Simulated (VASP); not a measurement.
# Cs2AgBiBr6: what each functional gives, and what it costs, part 2 of 2

Which functional reproduces the measured band gap of Cs2AgBiBr6, and what does it cost? The start is a cell from a database of measured crystal structures.

VASP 6.6.1, plane waves and PAW; the level of theory is named at each step.

So far, least gap on mesh and path (eV): step 2 (bands, level LDA, k 2×2×2) 1.06; step 4 (bands, level PBE, k 2×2×2) 1.24; step 5 (bands, level r2SCAN, k 2×2×2) 1.63; step 7 (bands, level BLYP, k 2×2×2) 1.26; step 8 (bands, level LAK, k 2×2×2) 1.93.

## (10) Bands with HSE06, k 2×2×2

This step: HSE06; plane waves and PAW (Cs_sv, Ag, Bi_d, Br) (VASP 6.6.1).

HSE06 mixes in a quarter of exact exchange at short range, at far higher cost; in semiconductors this cures much of the gap error, while metals seldom gain.

File INCAR:

```
SYSTEM = Cs2AgBiBr6
PREC = Accurate
ENCUT = 400
EDIFF = 1E-06
NELM = 100
ISMEAR = 0
SIGMA = 0.02
LREAL = .FALSE.
ALGO = Normal
LHFCALC = .TRUE.
AEXX = 0.25
GGA = PE
HFSCREEN = 0.2
LASPH = .TRUE.
NBANDS = 53
PRECFOCK = Fast
LORBIT = 11
LWAVE = .FALSE.
LCHARG = .FALSE.
```

File POSCAR:

```
Cs2AgBiBr6
1.0
    0.0000000000      5.6161000000      5.6161000000
    5.6161000000      0.0000000000      5.6161000000
    5.6161000000      5.6161000000      0.0000000000
Cs Ag Bi Br
2 1 1 6
Direct
    0.2500000000      0.2500000000      0.2500000000
    0.7500000000      0.7500000000      0.7500000000
    0.5000000000      0.5000000000      0.5000000000
    0.0000000000      0.0000000000      0.0000000000
    0.2505500000      0.7494500000      0.2505500000
    0.2505500000      0.7494500000      0.7494500000
    0.7494500000      0.2505500000      0.7494500000
    0.7494500000      0.2505500000      0.2505500000
    0.2505500000      0.2505500000      0.7494500000
    0.7494500000      0.7494500000      0.2505500000
```

File KPOINTS:

```
Automatic mesh
0
Gamma
2 2 2
0 0 0
```

File KPOINTS_OPT:

```
Line mode
6
Line-mode
Reciprocal
  0.00000000   0.00000000   0.00000000 GAMMA
  0.50000000   0.00000000   0.50000000 X

  0.50000000   0.00000000   0.50000000 X
  0.50000000   0.25000000   0.75000000 W

  0.50000000   0.25000000   0.75000000 W
  0.37500000   0.37500000   0.75000000 K

  0.37500000   0.37500000   0.75000000 K
  0.00000000   0.00000000   0.00000000 GAMMA

  0.00000000   0.00000000   0.00000000 GAMMA
  0.50000000   0.50000000   0.50000000 L

  0.50000000   0.50000000   0.50000000 L
  0.62500000   0.25000000   0.62500000 U

  0.62500000   0.25000000   0.62500000 U
  0.50000000   0.25000000   0.75000000 W

  0.50000000   0.25000000   0.75000000 W
  0.50000000   0.50000000   0.50000000 L

  0.50000000   0.50000000   0.50000000 L
  0.37500000   0.37500000   0.75000000 K

  0.62500000   0.25000000   0.62500000 U
  0.50000000   0.00000000   0.50000000 X
```

Potentials, in the order of the species: Cs_sv, Ag, Bi_d and Br (PBE family, release 64).

The WAVECAR or CHGCAR of an earlier step is read.

Run with:

```bash
$ mpirun -np 8 vasp_std
```

The job ended after 19 min (8 MPI ranks of Intel Xeon 6975P-C (Granite Rapids), shared host; peak memory 3.2 GiB).

The k-mesh is coarse for exact exchange; levels may shift by about 0.1 eV on a finer one.

Electronic bands along the path, in eV, zero at the valence-band top; v1 is the highest filled band, c1 the lowest empty one:

```tsv
point	v4	v3	v2	v1	c1	c2	c3	c4
Γ	-1.46	-1.46	-0.90	-0.90	3.17	3.17	3.17	4.57
X	-1.91	-1.48	-0.91	0.00	3.70	3.70	4.09	5.63
W	-1.73	-1.73	-1.53	-0.12	3.54	3.91	3.91	6.56
K	-1.85	-1.65	-1.26	-0.21	3.22	3.99	4.20	6.35
Γ	-1.46	-1.46	-0.90	-0.90	3.17	3.17	3.17	4.57
L	-1.75	-1.53	-1.53	-1.36	2.16	4.60	4.60	5.92
U	-1.85	-1.65	-1.26	-0.21	3.22	3.99	4.20	6.35
W	-1.73	-1.73	-1.53	-0.12	3.54	3.91	3.91	6.56
L	-1.75	-1.53	-1.53	-1.36	2.16	4.60	4.60	5.92
K	-1.85	-1.65	-1.26	-0.21	3.22	3.99	4.20	6.35
jump to U	-1.85	-1.65	-1.26	-0.21	3.22	3.99	4.20	6.35
X	-1.91	-1.48	-0.91	0.00	3.70	3.70	4.09	5.63
```

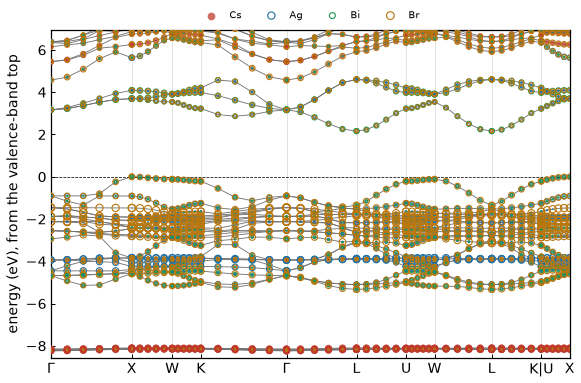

Electronic bands along the path; dots are coloured as in the legend, and their area grows with the weight.

The gap is 2.16 eV, indirect, from X to L. Against LDA that is +1.10 eV; this run took 7.5 times the core time, on fewer points of the path.

## (11) Bands with PBE + SOC

This step: PBE, spin-orbit coupling; plane waves and PAW (Cs_sv, Ag, Bi_d, Br) (VASP 6.6.1).

Spin-orbit coupling needs spinors and the noncollinear program, where each band holds one electron.

File INCAR:

```
SYSTEM = Cs2AgBiBr6
PREC = Accurate
ENCUT = 400
EDIFF = 1E-06
NELM = 100
ISMEAR = 0
SIGMA = 0.02
LREAL = .FALSE.
ALGO = Normal
GGA = PE
LNONCOLLINEAR = .TRUE.
MAGMOM = 0 0 0 0 0 0 0 0 0 0 0 0 0 0 0 0 0 0 0 0 0 0 0 0 0 0 0 0 0 0
NBANDS = 106
GGA_COMPAT = .FALSE.
LASPH = .TRUE.
LSORBIT = .TRUE.
LMAXMIX = 4
LORBIT = 11
LWAVE = .FALSE.
LCHARG = .FALSE.
KPAR = 2
NCORE = 4
```

POSCAR is that of step 10.

File KPOINTS:

```
Automatic mesh
0
Gamma
3 3 3
0 0 0
```

Changes to KPOINTS_OPT since step 10:

```diff
@@ -1,3 +1,3 @@
 Line mode
-6
+12
 Line-mode
```

Run with:

```bash
$ mpirun -np 8 vasp_ncl
```

Wall time 13 min (8 MPI ranks); peak memory 3.5 GiB; 84 min of CPU time.

VASP adds spin-orbit coupling inside the spheres on scalar-relativistic partial waves, which describe the 6p1/2 states imperfectly, so such gaps can be off by a tenth of an eV or more.

Electronic bands along the path, in eV, zero at the valence-band top; v1 is the highest filled band, c1 the lowest empty one:

```tsv
point	v4	v3	v2	v1	c1	c2	c3	c4
Γ	-0.70	-0.70	-0.70	-0.70	1.37	1.37	2.73	2.73
X	-0.72	-0.72	0.00	0.00	1.91	1.91	3.32	3.32
W	-1.30	-1.30	-0.10	-0.10	1.96	1.96	3.12	3.12
K	-1.05	-1.05	-0.21	-0.21	1.86	1.86	3.10	3.10
Γ	-0.70	-0.70	-0.70	-0.70	1.37	1.37	2.73	2.73
L	-1.29	-1.29	-1.15	-1.15	1.11	1.11	3.33	3.33
U	-1.05	-1.05	-0.21	-0.21	1.86	1.86	3.10	3.10
W	-1.30	-1.30	-0.10	-0.10	1.96	1.96	3.12	3.12
L	-1.29	-1.29	-1.15	-1.15	1.11	1.11	3.33	3.33
K	-1.05	-1.05	-0.21	-0.21	1.86	1.86	3.10	3.10
jump to U	-1.05	-1.05	-0.21	-0.21	1.86	1.86	3.10	3.10
X	-0.72	-0.72	0.00	0.00	1.91	1.91	3.32	3.32
```

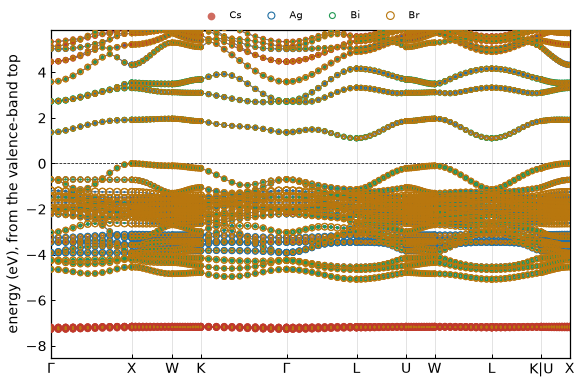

Electronic bands along the path; dots are coloured as in the legend, and their area grows with the weight.

The gap is 1.11 eV, indirect, from X to L. Against PBE that is -0.13 eV, on another mesh; this run took 7.5 times the core time. The gap lies -0.99 eV from the measured 2.10 eV.

## (12) Bands with TB-mBJ + SOC

This step: TB-mBJ, spin-orbit coupling; plane waves and PAW (Cs_sv, Ag, Bi_d, Br) (VASP 6.6.1).

Changes to INCAR since step 11:

```diff
@@ -4,3 +4,3 @@
 EDIFF = 1E-06
-NELM = 100
+NELM = 150
 ISMEAR = 0
@@ -9,3 +9,4 @@
 ALGO = Normal
-GGA = PE
+METAGGA = MBJ
+LASPH = .TRUE.
 LNONCOLLINEAR = .TRUE.
@@ -14,3 +15,2 @@
 GGA_COMPAT = .FALSE.
-LASPH = .TRUE.
 LSORBIT = .TRUE.
```

POSCAR is that of step 11.

KPOINTS is that of step 11.

KPOINTS_OPT is that of step 11.

Run with:

```bash
$ mpirun -np 8 vasp_ncl
```

It took 50 min on 8 MPI ranks; peak memory 4 GiB.

The electronic loop ended without reaching EDIFF, so its numbers are not used.

## (13) The ladder as a table

This step: ladder of functionals on one cell; plane waves and PAW (VASP 6.6.1).

No new run; the numbers come from the runs before.

A gap of 0 means none; cost is the wall time of each run, as given at its step, times its ranks, without the set-up around it. Results by level, by row:

```tsv
level	gap (eV)	least direct gap (eV)	pressure (GPa)	cost (core minutes)
LDA	1.063	2.171	-1.14	20.4
PBEsol	1.137	2.237	0.2	18.9
PBE	1.237	2.322	2.06	14.1
r2SCAN	1.629	2.711	1.17	43.3
BLYP	1.264	2.337	3.95	14.7
LAK	1.933	2.983	2.22	46.3
HSE06	2.16	3.276	-	152
PBE + SOC	1.106	1.913	1.86	106
```

## (14) Summary of results

```yaml
gap_lda: 1.06 eV
gap_pbesol: 1.14 eV
gap_pbe: 1.24 eV
gap_r2scan: 1.63 eV
gap_blyp: 1.26 eV
gap_lak: 1.93 eV
gap_hse06: 2.16 eV
gap_pbe_soc: 1.11 eV
```

**Reading.** For Cs2AgBiBr6, without spin-orbit coupling, the functional decides between a gap of 1.06 eV (LDA) and 2.16 eV (HSE06), while across these levels the cost spans a factor of 11. No level that was run with spin-orbit coupling brings the gap within 0.15 eV of experiment (a bound picked here). HSE06 moves the gap by +0.92 eV from PBE, at about 11 times the core time, though on fewer points of the path. Spin-orbit coupling changes the PBE gap by -0.13 eV (the two runs use different meshes). Adding the spin-orbit shift of PBE (-0.13 eV) to levels run without it gives estimates of 2.03 eV for HSE06; the shift need not carry over unchanged. All levels use one geometry, and one mesh but for spin-orbit runs, kept coarse to afford the hybrids, so no gap here is fully converged. Costs come from a shared host, and the hybrids use PRECFOCK = Fast. Not obtained: TB-mBJ, because the run did not converge. Not obtained: TB-mBJ + SOC, because the run did not converge. These are single-particle gaps of a static lattice, without excitons or temperature. For 6p states the spin-orbit term of the PAW spheres is itself uncertain by a tenth of an eV or more, so small misses against experiment say little.

Calculation against experiment:

```
                 quantity  measured  PBE + spin-orbit  HSE06 plus the spin-orbit shift of PBE
band gap (least gap) (eV)       2.1   1.11 (-0.99 eV)                         2.03 (-0.07 eV)
```

Measured values from arxiv:2006.15818 (2020).

**Verdict.** For the band gap, of the levels listed nearest comes HSE06 plus the spin-orbit shift of PBE (-0.07 eV, good agreement) and farthest PBE + spin-orbit (-0.99 eV, a clear miss). An optical gap can lie under the band gap by the exciton's binding. Zero-point and thermal motion shift the measured gap. No cell relaxation is part of this session.

[Lines on the potential files, build, host, timing and source positions are cut from VASP's logs without a mark.]

[Logs are printed without paths, hosts, clocks, repeated set-up lines and the standing remarks that a program may print on its own settings, such as how far it seeks lower states.]

[Hosts, paths, dates, database ids (printed as entryN), source tags and the programs' standing remarks are cut or masked in the printed files.]

[A measured line is paired with the nearest computed mode of its activity, which favours agreement.]

[In band tables of VASP the shares of atoms and orbitals are scaled to a sum of 1 inside the atoms' spheres.]
